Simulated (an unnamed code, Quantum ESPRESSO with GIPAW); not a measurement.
# Solid-state NMR of K3GaF6 by GIPAW

Aim: the magnetic shielding tensor of every site in K3GaF6 and the field gradients at its nuclei.

Program: Quantum ESPRESSO with GIPAW 8.0dev (patched build). Level of theory: DFT, PBE, plane-wave PAW (pslibrary 1.0.0 recipes), scalar-relativistic, GIPAW; a patched development version of the program. Results are calculated unless marked as measured.

**1. The structure**

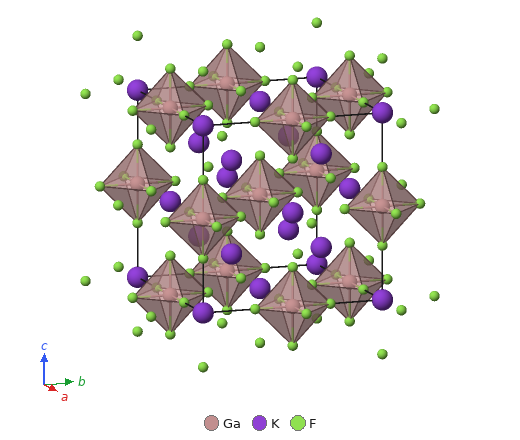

The cell as given, slightly off an axis (gallium pink, potassium purple, fluorine green). This picture shows the conventional cell, with its axes. Some periodic images of atoms are drawn too.

The cell is an entry of the Crystallography Open Database; it need not be the form that is stable at ambient conditions.

**2. The SCF step**

First the ground state. The response equations take the occupied wavefunctions as exact, so conv_thr is set much tighter than for an energy. No empty states are asked for: the response is solved without them. The mesh has a spacing of 0.42 Å⁻¹ at most. The PAW files were made with ld1.x from the pslibrary 1.0.0 recipes, with GIPAW reconstruction switched on.

scf.in reads:

```
&control
  calculation = 'scf'
  prefix = 'x'
  outdir = './tmp/'
  pseudo_dir = './'
/
&system
  ibrav = 0
  nat = 10
  ntyp = 3
  ecutwfc = 70
  ecutrho = 420
  nbnd = 41
/
&electrons
  conv_thr = 1.0d-10
  mixing_beta = 0.7
  electron_maxstep = 100
/
ATOMIC_SPECIES
  Ga 69.723 Ga.pbe-dn-kjpaw_psl.1.0.0-gipaw.UPF
  K 39.098 K.pbe-spn-kjpaw_psl.1.0.0-gipaw.UPF
  F 18.998 F.pbe-n-kjpaw_psl.1.0.0-gipaw.UPF
CELL_PARAMETERS angstrom
  0.00000000 4.33245000 4.33245000
  4.33245000 0.00000000 4.33245000
  4.33245000 4.33245000 0.00000000
ATOMIC_POSITIONS crystal
  Ga 0.50000000 0.50000000 0.50000000
  K 0.00000000 0.00000000 0.00000000
  K 0.75000000 0.75000000 0.75000000
  K 0.25000000 0.25000000 0.25000000
  F 0.70980000 0.70980000 0.29020000
  F 0.29020000 0.29020000 0.70980000
  F 0.70980000 0.29020000 0.70980000
  F 0.29020000 0.70980000 0.70980000
  F 0.29020000 0.70980000 0.29020000
  F 0.70980000 0.29020000 0.29020000
K_POINTS automatic
  3 3 3 0 0 0
```

Launch:

```sh
> mpirun -np 4 pw.x -nk 4 -in scf.in > scf.out
```

The program printed:

```text
[...]
as large as its charge; the limit is 4.5
     Functions over the limit replaced by smooth ones with the moment of the charge, as mend_augmentation asks: 1
     This moves results (see INPUT_PW). Waves and levels in the save fit builds from 8.0dev_s219 on
     using ibrav=0 with symmetry is DISCOURAGED, use correct ibrav instead

     bravais-lattice index     =            0
     lattice parameter (alat)  =      11.5784  a.u.
     unit-cell volume          =    1097.5575 (a.u.)^3
     number of atoms/cell      =           10
     number of atomic types    =            3
     number of electrons       =        82.00
     number of Kohn-Sham states=           41
     kinetic-energy cutoff     =      70.0000  Ry
     charge density cutoff     =     420.0000  Ry
     scf convergence threshold =      1.0E-10
     mixing beta               =       0.7000
     number of iterations used =            8  plain     mixing
     Exchange-correlation= SLA-PW-PBX-PBC
                           (   1   4   3   4   0   0   0)
[...]
Ga               13.00    69.72300     Ga( 1.00)
     K                 9.00    39.09800     K ( 1.00)
     F                 7.00    18.99800     F ( 1.00)

     48 Sym. Ops., with inversion, found
[...]
number of k points=     4
[...]
Dense  grid:   159733 G-vectors     FFT dimensions: (  75,  75,  75)

     Smooth grid:    87027 G-vectors     FFT dimensions: (  64,  64,  64)

     Initial potential from superposition of free atoms

     starting charge      81.9406, renormalised to      82.0000
     Starting wfcs are   57 randomized atomic wfcs

     Self-consistent Calculation

     iteration #  1     ecut=    70.00 Ry     beta= 0.70
     Davidson diagonalization with overlap
     ethr =  1.00E-02,  avg # of iterations =  2.0

     total energy              =    -973.31807489 Ry
     estimated scf accuracy    <       1.34736994 Ry

     iteration #  2     ecut=    70.00 Ry     beta= 0.70
     Davidson diagonalization with overlap
     ethr =  1.64E-03,  avg # of iterations =  5.5

     total energy              =    -973.92291490 Ry
     estimated scf accuracy    <       1.61226389 Ry

     iteration #  3     ecut=    70.00 Ry     beta= 0.70
     Davidson diagonalization with overlap
     ethr =  1.64E-03,  avg # of iterations =  2.0

     total energy              =    -974.18304041 Ry
     estimated scf accuracy    <       0.08396096 Ry

[...]
total energy              =    -974.20232691 Ry
[...]
iteration # 13     ecut=    70.00 Ry     beta= 0.70
     Davidson diagonalization with overlap
     ethr =  3.53E-12,  avg # of iterations =  2.5

     total energy              =    -974.20232691 Ry
     estimated scf accuracy    <          2.0E-09 Ry

     iteration # 14     ecut=    70.00 Ry     beta= 0.70
     Davidson diagonalization with overlap
     ethr =  2.38E-12,  avg # of iterations =  5.0

     End of self-consistent calculation
     [one-electron energies left out]

!    total energy              =    -974.20232691 Ry
     total all-electron energy =     -8700.559477 Ry
     estimated scf accuracy    <          2.3E-11 Ry

     The total energy is the sum of the following terms:
     one-electron contribution =    -393.61893808 Ry
     hartree contribution      =     251.44398626 Ry
     xc contribution           =    -130.87374303 Ry
     ewald contribution        =    -354.73855308 Ry
     one-center paw contrib.   =    -346.41507899 Ry

     convergence has been achieved in  14 iterations
[...]
JOB DONE.
```

The job ended after 38 s (4 MPI ranks of Arm Neoverse V1, shared host; peak memory 1.2 GiB; 2.6 min of CPU time).

It converged in 14 cycles to an estimated accuracy of 2e-11 Ry, on 4 irreducible k-points.

**3. Shieldings**

A uniform field breaks periodicity, so gipaw.x applies it as a wave of small q and takes the limit. It solves for the first-order states, builds the induced current and gets the field at each nucleus by Biot–Savart; the PAW spheres add what the smooth waves miss near the nuclei. pawproj makes the reconstruction use the PAW data sets' own projectors.

nmr.in reads:

```
&inputgipaw
  job = 'nmr'
  prefix = 'x'
  tmp_dir = './tmp/'
  restart_mode = 'from_scratch'
  verbosity = 'low'
  q_gipaw = 0.01
  spline_ps = .true.
  conv_threshold = 1.0d-14
  use_nmr_macroscopic_shape = .true.
  pawproj(1) = .true.
  pawproj(2) = .true.
  pawproj(3) = .true.
/
```

Launch:

```sh
> mpirun -np 4 gipaw.x -nk 4 -in nmr.in > nmr.out
```

The program printed:

```text
[banner, memory and clock lines left out]
[a note of our patched build left out]

     Parallelizing q-star over 1 images

     IMPORTANT: XC functional enforced from input :
     Exchange-correlation= PBE
                           (   1   4   3   4   0   0   0)
     Any further DFT definition will be discarded
     Please, verify this is what you really want

     In Ga.pbe-dn-kjpaw_psl.1.0.0-gipaw.UPF the largest augmentation function (projectors 3 and 5, L = 1) is 5.5 times
     as large as its charge; the limit is 4.5
     Functions over the limit replaced by smooth ones with the moment of the charge, as in the saved run: 1
[...]
projs nearly linearly dependent: l=0  n1,n2= 1, 2  s=  0.99585241
[...]
alpha_pv=     53.3081 eV

     spline_ps is .false., expect some extrapolation errors

     q-space interpolation up to    84.00 Rydberg

     GIPAW job: nmr
     NMR macroscopic correction: yes
             0.6667          0.0000          0.0000
             0.0000          0.6667          0.0000
             0.0000          0.0000          0.6667
[...]
Computing the magnetic susceptibility     isolve=0    ethr=  0.1000E-13
     Starting from scratch
     k-point #    1 of     1      pool #  1    cpu time:       3.4
     cdiaghg: 5 of 72 basis vectors are nearly dependent and left out; further cases are not reported
     cdiaghg: 8 of 77 basis vectors are nearly dependent and left out; further cases are not reported
     cdiaghg: 6 of 72 basis vectors are nearly dependent and left out; further cases are not reported

     End of magnetic susceptibility calculation

     f-sum rule (1st term):
           -68.7976          0.0000         -0.0000
             0.0000        -68.7976         -0.0000
            -0.0000         -0.0000        -68.7976

     f-sum rule (2nd term):
            -2.5643          0.0000          0.0000
             0.0000         -2.5643          0.0000
             0.0000          0.0000         -2.5643

     f-sum rule (should be   -71.3602):
           -71.3619          0.0000          0.0000
             0.0000        -71.3619         -0.0000
            -0.0000         -0.0000        -71.3619

[... susceptibilities left out ...]
     Contributions to the NMR chemical shifts: -------------------------------

     Macroscopic shape contribution in ppm:                    5.68
             5.6780          0.0000          0.0000
             0.0000          5.6780          0.0000
             0.0000          0.0000          5.6780

     Core contribution in ppm:

     Atom  1  Ga  pos: (  0.707107  0.707107  0.707107)  core sigma:        2363.10
     Atom  2  K   pos: (  0.000000  0.000000  0.000000)  core sigma:        1193.41
     Atom  3  K   pos: (  1.060660  1.060660  1.060660)  core sigma:        1193.41
     Atom  4  K   pos: (  0.353553  0.353553  0.353553)  core sigma:        1193.41
     Atom  5  F   pos: (  0.707107  0.707107  1.003809)  core sigma:         306.42
     Atom  6  F   pos: (  0.707107  0.707107  0.410405)  core sigma:         306.42
     Atom  7  F   pos: (  0.707107  1.003809  0.707107)  core sigma:         306.42
     Atom  8  F   pos: (  1.003809  0.707107  0.707107)  core sigma:         306.42
     Atom  9  F   pos: (  0.707107  0.410405  0.707107)  core sigma:         306.42
     Atom 10  F   pos: (  0.410405  0.707107  0.707107)  core sigma:         306.42

     Bare contribution in ppm:

     Atom  1  Ga  pos: (  0.707107  0.707107  0.707107)  bare sigma:        -301.49
[...]
Atom  2  K   pos: (  0.000000  0.000000  0.000000)  bare sigma:         117.61
[...]
Atom  3  K   pos: (  1.060660  1.060660  1.060660)  bare sigma:         127.72
[...]
Atom  4  K   pos: (  0.353553  0.353553  0.353553)  bare sigma:         127.72
[...]
Atom  5  F   pos: (  0.707107  0.707107  1.003809)  bare sigma:          93.67
[...]
Atom  6  F   pos: (  0.707107  0.707107  0.410405)  bare sigma:          93.67
[...]
Atom  7  F   pos: (  0.707107  1.003809  0.707107)  bare sigma:          93.67
[...]
Atom  8  F   pos: (  1.003809  0.707107  0.707107)  bare sigma:          93.67
[...]
Atom  9  F   pos: (  0.707107  0.410405  0.707107)  bare sigma:          93.67
[...]
Atom 10  F   pos: (  0.410405  0.707107  0.707107)  bare sigma:          93.67
[...]
Diamagnetic contribution in ppm:

     Atom  1  Ga  pos: (  0.707107  0.707107  0.707107)  dia sigma:         249.48
[...]
Atom  2  K   pos: (  0.000000  0.000000  0.000000)  dia sigma:          -4.06
[...]
Atom  3  K   pos: (  1.060660  1.060660  1.060660)  dia sigma:          -4.07
[...]
Atom  4  K   pos: (  0.353553  0.353553  0.353553)  dia sigma:          -4.07
[...]
Atom  5  F   pos: (  0.707107  0.707107  1.003809)  dia sigma:          43.14
[...]
Atom  6  F   pos: (  0.707107  0.707107  0.410405)  dia sigma:          43.14
[...]
Atom  7  F   pos: (  0.707107  1.003809  0.707107)  dia sigma:          43.14
[...]
Atom  8  F   pos: (  1.003809  0.707107  0.707107)  dia sigma:          43.14
[...]
Atom  9  F   pos: (  0.707107  0.410405  0.707107)  dia sigma:          43.14
[...]
Atom 10  F   pos: (  0.410405  0.707107  0.707107)  dia sigma:          43.14
[...]
Paramagnetic contribution in ppm:

     Atom  1  Ga  pos: (  0.707107  0.707107  0.707107)  para sigma:       -1634.20
[...]
Atom  2  K   pos: (  0.000000  0.000000  0.000000)  para sigma:        -237.74
[...]
Atom  3  K   pos: (  1.060660  1.060660  1.060660)  para sigma:        -176.99
[...]
Atom  4  K   pos: (  0.353553  0.353553  0.353553)  para sigma:        -176.99
[...]
Atom  5  F   pos: (  0.707107  0.707107  1.003809)  para sigma:         144.65
[...]
Atom  6  F   pos: (  0.707107  0.707107  0.410405)  para sigma:         144.65
[...]
Atom  7  F   pos: (  0.707107  1.003809  0.707107)  para sigma:         144.65
[...]
Atom  8  F   pos: (  1.003809  0.707107  0.707107)  para sigma:         144.65
[...]
Atom  9  F   pos: (  0.707107  0.410405  0.707107)  para sigma:         144.65
[...]
Atom 10  F   pos: (  0.410405  0.707107  0.707107)  para sigma:         144.65
[...]
Paramagnetic US occ-occ contribution in ppm:

     Atom  1  Ga  pos: (  0.707107  0.707107  0.707107)  para_oo sigma:          -7.28
[...]
Atom  2  K   pos: (  0.000000  0.000000  0.000000)  para_oo sigma:          -3.14
[...]
Atom  3  K   pos: (  1.060660  1.060660  1.060660)  para_oo sigma:          -0.50
[...]
Atom  4  K   pos: (  0.353553  0.353553  0.353553)  para_oo sigma:          -0.50
[...]
Atom  5  F   pos: (  0.707107  0.707107  1.003809)  para_oo sigma:           3.36
[...]
Atom  6  F   pos: (  0.707107  0.707107  0.410405)  para_oo sigma:           3.36
[...]
Atom  7  F   pos: (  0.707107  1.003809  0.707107)  para_oo sigma:           3.36
[...]
Atom  8  F   pos: (  1.003809  0.707107  0.707107)  para_oo sigma:           3.36
[...]
Atom  9  F   pos: (  0.707107  0.410405  0.707107)  para_oo sigma:           3.36
[...]
Atom 10  F   pos: (  0.410405  0.707107  0.707107)  para_oo sigma:           3.36
[...]
Paramagnetic US L_R Q_R contribution in ppm:

     Atom  1  Ga  pos: (  0.707107  0.707107  0.707107)  para_lq sigma:         982.69
[...]
Atom  2  K   pos: (  0.000000  0.000000  0.000000)  para_lq sigma:         100.21
[...]
Atom  3  K   pos: (  1.060660  1.060660  1.060660)  para_lq sigma:         108.04
[...]
Atom  4  K   pos: (  0.353553  0.353553  0.353553)  para_lq sigma:         108.04
[...]
Atom  5  F   pos: (  0.707107  0.707107  1.003809)  para_lq sigma:        -281.85
[...]
Atom  6  F   pos: (  0.707107  0.707107  0.410405)  para_lq sigma:        -281.85
[...]
Atom  7  F   pos: (  0.707107  1.003809  0.707107)  para_lq sigma:        -281.85
[...]
Atom  8  F   pos: (  1.003809  0.707107  0.707107)  para_lq sigma:        -281.85
[...]
Atom  9  F   pos: (  0.707107  0.410405  0.707107)  para_lq sigma:        -281.85
[...]
Atom 10  F   pos: (  0.410405  0.707107  0.707107)  para_lq sigma:        -281.85
[...]
Total NMR chemical shifts in ppm: ---------------------------------------
     (adopting the Simpson convention for anisotropy and asymmetry)-----------

     Atom  1  Ga  pos: (  0.707107  0.707107  0.707107)  Total sigma:        1657.98
          1657.9770         -0.0000         -0.0000
            -0.0000       1657.9770          0.0000
            -0.0000          0.0000       1657.9770

     Ga      1    anisotropy:      0.00    eta:    0.0000
[...]
Atom  2  K   pos: (  0.000000  0.000000  0.000000)  Total sigma:        1171.97
          1171.9668         -0.0000         -0.0000
            -0.0000       1171.9668         -0.0000
            -0.0000         -0.0000       1171.9668

     K       2    anisotropy:      0.00    eta:    0.0000
[...]
Atom  3  K   pos: (  1.060660  1.060660  1.060660)  Total sigma:        1253.30
          1253.2954          0.0000         -0.0000
             0.0000       1253.2954         -0.0000
            -0.0000          0.0000       1253.2954

     K       3    anisotropy:      0.00    eta:    0.0000
[...]
Atom  4  K   pos: (  0.353553  0.353553  0.353553)  Total sigma:        1253.30
[... its tensor is left out ...]
     Atom  5  F   pos: (  0.707107  0.707107  1.003809)  Total sigma:         315.06
           285.8167          0.0000         -0.0000
            -0.0000        285.8167          0.0000
            -0.0000         -0.0000        373.5424

     F       5    anisotropy:     87.73    eta:    0.0000
[...]
Atom  6  F   pos: (  0.707107  0.707107  0.410405)  Total sigma:         315.06
[... its tensor is left out ...]
     Atom  7  F   pos: (  0.707107  1.003809  0.707107)  Total sigma:         315.06
[... its tensor is left out ...]
     Atom  8  F   pos: (  1.003809  0.707107  0.707107)  Total sigma:         315.06
[... its tensor is left out ...]
     Atom  9  F   pos: (  0.707107  0.410405  0.707107)  Total sigma:         315.06
[... its tensor is left out ...]
     Atom 10  F   pos: (  0.410405  0.707107  0.707107)  Total sigma:         315.06
[... its tensor is left out ...]
```

It took 6.8 min on 4 MPI ranks; peak memory 1.7 GiB.

The f-sum rule is met to 0.0017 of 71.4 (0.002 %). Converged shieldings require that this miss be small, but a small miss does not prove them. This build smooths some augmentation functions of the files as it reads them, which, it says, moves results; by how much was not measured here.

From the symmetric part of each tensor, with principal values σ11 ≤ σ22 ≤ σ33: σ_iso is their mean, the span is σ33 − σ11 and the skew 3(σ_iso − σ22)/span. (gipaw.x prints an anisotropy in another convention.)

```csv
site,atom no.,atoms in cell,σ_iso (ppm),span (ppm),skew
Ga,1,1,1652,0,-
K(1),2,1,1166.3,0.0,-
K(2),3,2,1247.6,0.0,-
F,5,6,309.4,87.7,1.00
```

The printed totals hold a macroscopic shape term of 5.7 ppm, which is taken off the shieldings here and below (some reference lines add a sphere's term back, as they say). It is the term of a spherical sample, from the valence susceptibility, a rough estimate, since the susceptibility converges slowly and lacks part of the PAW terms. Differences within the crystal don't depend on it, but shieldings of different compounds can't be compared to better than a few ppm without it.

Ga, K(1) and K(2) sit on cubic site symmetry, where the tensor must be isotropic. An axis of order three or more runs through F, so two principal values coincide and the skew is ±1. In this run the largest span is that of F (site symmetry 4mm), with principal values 280.1, 280.1 and 367.9 ppm. On F the most shielded direction lies along its short bond to Ga: a field along the bond can't mix the bonding orbital with those across it, so the paramagnetic term is smallest there.

The quadrupolar nuclei (71Ga and 39K) sit on sites where the field gradient vanishes by symmetry, so they have no quadrupolar coupling.

(Part 1 of 2 ends here.)

[Banner, clock, file and message-heading lines were taken out of the pw.x and gipaw.x logs.]

[Logs are printed without paths, hosts, clocks, repeated set-up lines and the standing remarks that a program may print on its own settings, such as how far it seeks lower states.]

[Hosts, paths, dates, database ids (printed as entryN), source tags and the programs' standing remarks are cut or masked in the printed files.]

[Where no reference line passes its bar on scatter, no shift is given, so a measured shift of this compound may stand uncompared.]
